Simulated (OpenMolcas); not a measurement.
**Multiconfigurational calculation, with input and output: Co³⁺**

System: Co³⁺, among 4 point charges of −1.5 e at 1.72 Å, tetrahedron (Td), whose field is part of the energies.
Method: state-averaged SS-CASPT2, IPEA shift 0.25, imaginary shift 0.1 hartree, closed shells 3s 3p correlated, active space 6 electrons in the shell 3d, basis ANO-RCC-VDZP, DKH2 scalar Hamiltonian, spin-orbit coupling by RASSI with atomic mean-field integrals (OpenMolcas).

**Input**
```
&GATEWAY
Coord
1

Co 0.0 0.0 0.0
Basis=ANO-RCC-VDZP
Group=NoSym
NoMove
AngMom=0.0 0.0 0.0
AMFI
XField
4 Angstrom 0
0.993042 0.993042 0.993042 -1.500000
0.993042 -0.993042 -0.993042 -1.500000
-0.993042 0.993042 -0.993042 -1.500000
-0.993042 -0.993042 0.993042 -1.500000
&SEWARD
&RASSCF
FileOrb=start.orb
Symmetry=1
Spin=5
nActEl=6 0 0
Inactive=9
Ras2=5
CIRoot=5 5 1
SDav=5
CIMx=300
Iter=120 100
PrWF=0.3
OrbListing=Nothing
MaxOrb=0
>>> COPY $Project.JobIph JOB001
&RASSCF
FileOrb=start.orb
Symmetry=1
Spin=3
nActEl=6 0 0
Inactive=9
Ras2=5
CIRoot=45 45 1
SDav=45
CIMx=300
Iter=120 100
PrWF=0.3
OrbListing=Nothing
MaxOrb=0
>>> COPY $Project.JobIph JOB002
&RASSCF
FileOrb=start.orb
Symmetry=1
Spin=1
nActEl=6 0 0
Inactive=9
Ras2=5
CIRoot=50 50 1
SDav=50
CIMx=300
Iter=120 100
PrWF=0.3
OrbListing=Nothing
MaxOrb=0
>>> COPY $Project.JobIph JOB003
&RASSI
NrOfJobIphs=3 5 45 50
1 2 3 4 5
1 2 3 4 5 6 7 8 9 10 11 12 13 14 15 16 17 18 19 20 21 22 23 24 25 26 27
28 29 30 31 32 33 34 35 36 37 38 39 40 41 42 43 44 45
1 2 3 4 5 6 7 8 9 10 11 12 13 14 15 16 17 18 19 20 21 22 23 24 25 26 27
28 29 30 31 32 33 34 35 36 37 38 39 40 41 42 43 44 45 46 47 48 49 50
IphNames
JOB001
JOB002
JOB003
EJob
SpinOrbit
DIPRint=1.0
SOCoupling=1000.0
Subsets=2
Property=9
'ANGMOM' 1 'ANGMOM' 2 'ANGMOM' 3 'MLTPL  1' 1 'MLTPL  1' 2 'MLTPL  1' 3
'AMFI' 1 'AMFI' 2 'AMFI' 3
SOProperty=3
'ANGMOM' 1 'ANGMOM' 2 'ANGMOM' 3
>>> COPY JOB001 $Project.JobIph
&CASPT2
Multistate=5 1 2 3 4 5
NoMult
Frozen=5
IPEA=0.25
Imaginary=0.1
MaxIter=60
WThr=0.0 0.3 0.05
PrWF=0.5
NoMix
>>> COPY JOB002 $Project.JobIph
&CASPT2
Multistate=45 1 2 3 4 5 6 7 8 9 10 11 12 13 14 15 16 17 18 19 20 21 22
23 24 25 26 27 28 29 30 31 32 33 34 35 36 37 38 39 40 41 42 43 44 45
NoMult
Frozen=5
IPEA=0.25
Imaginary=0.1
MaxIter=60
WThr=0.0 0.3 0.05
PrWF=0.5
NoMix
>>> COPY JOB003 $Project.JobIph
&CASPT2
Multistate=50 1 2 3 4 5 6 7 8 9 10 11 12 13 14 15 16 17 18 19 20 21 22
23 24 25 26 27 28 29 30 31 32 33 34 35 36 37 38 39 40 41 42 43 44 45 46
47 48 49 50
NoMult
Frozen=5
IPEA=0.25
Imaginary=0.1
MaxIter=60
WThr=0.0 0.3 0.05
PrWF=0.5
NoMix
```

The file start.orb holds starting orbitals from an earlier step. A driver script formed the levels outside the program, from RASSI's spin-orbit matrix and the CASPT2 energies (for multi-state variants, the effective Hamiltonian), averaged over the components of each term or state. The log and the time are those of the CASPT2 step.

Launched with:
```bash
OMP_NUM_THREADS=1 MOLCAS_MEM=1689 MOLCAS_PROJECT=a pymolcas a.inp > a.log  # once for each step of the input, in one work folder
```

**Log (extracts)**
```
--- CASPT2 ---
Orbital specifications:
      -----------------------

      Symmetry species                           1
                                                 a
      Frozen orbitals                            5
      Inactive orbitals                          4
      Active orbitals                            5
      Secondary orbitals                        20
      Deleted orbitals                           0
      Number of basis functions                 34
Type of calculation                        SS-CASPT2
      Fock operator                              state-specific
      IPEA shift                                 0.25
      Real shift                                 0.00
      Imaginary shift                            0.10
      The input orbitals will be transformed to quasi-canonical
Reference energy:       -1395.3969201293
      E2 (Non-variational):      -0.3114354363
      Shift correction:          -0.0000883698
      E2 (Variational):          -0.3115238061
      Total energy:           -1395.7084439354
      Residual norm:              0.0000003757
      Reference weight:           0.95578
      Contributions to the CASPT2 correlation energy
      Active & Virtual Only:         -0.0952309764
      One Inactive Excited:          -0.1501319533
      Two Inactive Excited:          -0.0660725066
Reference energy:       -1395.3969201293
      E2 (Non-variational):      -0.3114328024
      Shift correction:          -0.0000884066
      E2 (Variational):          -0.3115212090
      Total energy:           -1395.7084413382
      Residual norm:              0.0000003846
      Reference weight:           0.95578
      Contributions to the CASPT2 correlation energy
      Active & Virtual Only:         -0.0952300483
      One Inactive Excited:          -0.1501303952
      Two Inactive Excited:          -0.0660723589
::    CASPT2 Root  1     Total energy:  -1395.70844394
::    CASPT2 Root  2     Total energy:  -1395.70844134
::    CASPT2 Root  3     Total energy:  -1395.69821493
::    CASPT2 Root  4     Total energy:  -1395.69821709
::    CASPT2 Root  5     Total energy:  -1395.69773216
--- CASPT2 ---
Orbital specifications:
      -----------------------

      Symmetry species                           1
                                                 a
      Frozen orbitals                            5
      Inactive orbitals                          4
      Active orbitals                            5
      Secondary orbitals                        20
      Deleted orbitals                           0
      Number of basis functions                 34
Type of calculation                        SS-CASPT2
      Fock operator                              state-specific
      IPEA shift                                 0.25
      Real shift                                 0.00
      Imaginary shift                            0.10
      The input orbitals will be transformed to quasi-canonical
Reference energy:       -1395.2822176636
      E2 (Non-variational):      -0.3152385703
      Shift correction:          -0.0000874988
      E2 (Variational):          -0.3153260691
      Total energy:           -1395.5975437327
      Residual norm:              0.0000000781
      Reference weight:           0.95560
      Contributions to the CASPT2 correlation energy
      Active & Virtual Only:         -0.0944060015
      One Inactive Excited:          -0.1592830856
      Two Inactive Excited:          -0.0615494833
Reference energy:       -1395.2822176636
      E2 (Non-variational):      -0.3152467731
      Shift correction:          -0.0000875593
      E2 (Variational):          -0.3153343324
      Total energy:           -1395.5975519960
      Residual norm:              0.0000000787
      Reference weight:           0.95560
      Contributions to the CASPT2 correlation energy
      Active & Virtual Only:         -0.0944109243
      One Inactive Excited:          -0.1592860648
      Two Inactive Excited:          -0.0615497840
::    CASPT2 Root  1     Total energy:  -1395.59754373
::    CASPT2 Root  2     Total energy:  -1395.59755200
::    CASPT2 Root  3     Total energy:  -1395.59755140
::    CASPT2 Root  4     Total energy:  -1395.59588722
::    CASPT2 Root  5     Total energy:  -1395.59587262
::    CASPT2 Root  6     Total energy:  -1395.59191942
::    CASPT2 Root  7     Total energy:  -1395.59201613
::    CASPT2 Root  8     Total energy:  -1395.59176609
::    CASPT2 Root  9     Total energy:  -1395.59274004
::    CASPT2 Root 10     Total energy:  -1395.59272038
::    CASPT2 Root 11     Total energy:  -1395.59273061
::    CASPT2 Root 12     Total energy:  -1395.59340115
::    CASPT2 Root 13     Total energy:  -1395.59341763
::    CASPT2 Root 14     Total energy:  -1395.59340087
::    CASPT2 Root 15     Total energy:  -1395.58853442
::    CASPT2 Root 16     Total energy:  -1395.58442064
::    CASPT2 Root 17     Total energy:  -1395.58447473
::    CASPT2 Root 18     Total energy:  -1395.58436244
::    CASPT2 Root 19     Total energy:  -1395.57445538
::    CASPT2 Root 20     Total energy:  -1395.57415137
::    CASPT2 Root 21     Total energy:  -1395.57457163
::    CASPT2 Root 22     Total energy:  -1395.57182063
::    CASPT2 Root 23     Total energy:  -1395.56769589
::    CASPT2 Root 24     Total energy:  -1395.56757104
::    CASPT2 Root 25     Total energy:  -1395.56765301
::    CASPT2 Root 26     Total energy:  -1395.56710661
::    CASPT2 Root 27     Total energy:  -1395.56682910
::    CASPT2 Root 28     Total energy:  -1395.56019888
::    CASPT2 Root 29     Total energy:  -1395.56019824
::    CASPT2 Root 30     Total energy:  -1395.56010606
--- CASPT2 ---
Orbital specifications:
      -----------------------

      Symmetry species                           1
                                                 a
      Frozen orbitals                            5
      Inactive orbitals                          4
      Active orbitals                            5
      Secondary orbitals                        20
      Deleted orbitals                           0
      Number of basis functions                 34
Type of calculation                        SS-CASPT2
      Fock operator                              state-specific
      IPEA shift                                 0.25
      Real shift                                 0.00
      Imaginary shift                            0.10
      The input orbitals will be transformed to quasi-canonical
Reference energy:       -1395.2247298144
      E2 (Non-variational):      -0.3171482551
      Shift correction:          -0.0000884613
      E2 (Variational):          -0.3172367164
      Total energy:           -1395.5419665308
      Residual norm:              0.0000008498
      Reference weight:           0.95502
      Contributions to the CASPT2 correlation energy
      Active & Virtual Only:         -0.0943292729
      One Inactive Excited:          -0.1645165209
      Two Inactive Excited:          -0.0583024613
Reference energy:       -1395.2247298144
      E2 (Non-variational):      -0.3169077155
      Shift correction:          -0.0000886634
      E2 (Variational):          -0.3169963789
      Total energy:           -1395.5417261933
      Residual norm:              0.0000008683
      Reference weight:           0.95506
      Contributions to the CASPT2 correlation energy
      Active & Virtual Only:         -0.0942985589
      One Inactive Excited:          -0.1643938629
      Two Inactive Excited:          -0.0582152937
::    CASPT2 Root  1     Total energy:  -1395.54196653
::    CASPT2 Root  2     Total energy:  -1395.54172619
::    CASPT2 Root  3     Total energy:  -1395.54172872
::    CASPT2 Root  4     Total energy:  -1395.54077033
::    CASPT2 Root  5     Total energy:  -1395.54075917
::    CASPT2 Root  6     Total energy:  -1395.53991704
::    CASPT2 Root  7     Total energy:  -1395.53878712
::    CASPT2 Root  8     Total energy:  -1395.53889371
::    CASPT2 Root  9     Total energy:  -1395.53876138
::    CASPT2 Root 10     Total energy:  -1395.53783524
::    CASPT2 Root 11     Total energy:  -1395.53627347
::    CASPT2 Root 12     Total energy:  -1395.53708258
::    CASPT2 Root 13     Total energy:  -1395.53631991
::    CASPT2 Root 14     Total energy:  -1395.53325489
::    CASPT2 Root 15     Total energy:  -1395.53330905
::    CASPT2 Root 16     Total energy:  -1395.53285094
::    CASPT2 Root 17     Total energy:  -1395.52813590
::    CASPT2 Root 18     Total energy:  -1395.52843952
::    CASPT2 Root 19     Total energy:  -1395.51922879
::    CASPT2 Root 20     Total energy:  -1395.51963337
::    CASPT2 Root 21     Total energy:  -1395.51940030
::    CASPT2 Root 22     Total energy:  -1395.51720311
::    CASPT2 Root 23     Total energy:  -1395.50657398
::    CASPT2 Root 24     Total energy:  -1395.51214758
::    CASPT2 Root 25     Total energy:  -1395.51218165
::    CASPT2 Root 26     Total energy:  -1395.50132887
::    CASPT2 Root 27     Total energy:  -1395.50133405
::    CASPT2 Root 28     Total energy:  -1395.50133236
::    CASPT2 Root 29     Total energy:  -1395.46633546
::    CASPT2 Root 30     Total energy:  -1395.46633308
```

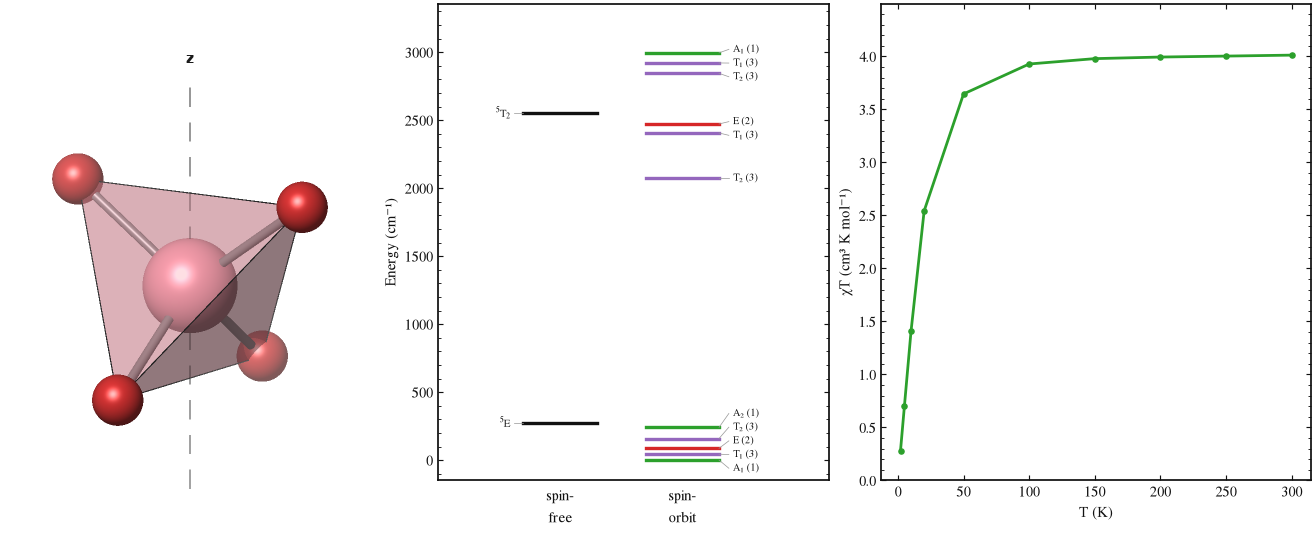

*Co³⁺ (3d⁶) among 4 point charges of −1.5 e at 1.72 Å, arranged as: tetrahedron (Td), with its levels and susceptibility. Labels give the representation in O, Td, D4 or D3 as the site allows (double group for half-integer spin) where it could be assigned and, in brackets, the degeneracy; spin-free states, where drawn, share the zero of the spin-orbit levels. Powder susceptibility by Van Vleck's formula.*

The ground level is A₁, non-degenerate, 100 % from states of spin multiplicity 5. The next level lies at 43 cm⁻¹ (T₁). The lowest spin-free state is ⁵E, from the free-ion D term; of the same spin there follows at 2,280 cm⁻¹ (⁵T₂) above it. χT is 0.283 cm³ K mol⁻¹ at 2 K and 4.01 at 300 K, an effective moment of 5.67 μB.

**Summary**

| quantity | value |
| --- | --- |
| outcome | converged; degenerate states are split by up to 213 cm⁻¹ |
| energy of the lowest spin-free term | −1395.70844 hartree |
| energy of the lowest spin-orbit level | −1395.70967 hartree |
| CASPT2 correlation energy | −0.3115 hartree |
| largest spread among components of a term | 212.8 cm⁻¹ |
| lowest reference weight | 0.945 |
| hardware | 1 thread of Arm Neoverse V2, 24 GiB of memory available, shared host |
| wall time | 7 s |

**Notes**

The components of ¹T2, which symmetry makes degenerate, are split by 213 cm⁻¹ in CASPT2, and those of 14 more by over 50 cm⁻¹. This is an artefact; the levels of such states rest on averages and are uncertain by about as much. To bear in mind: point charges lack covalency, field too small at true ligand charges.
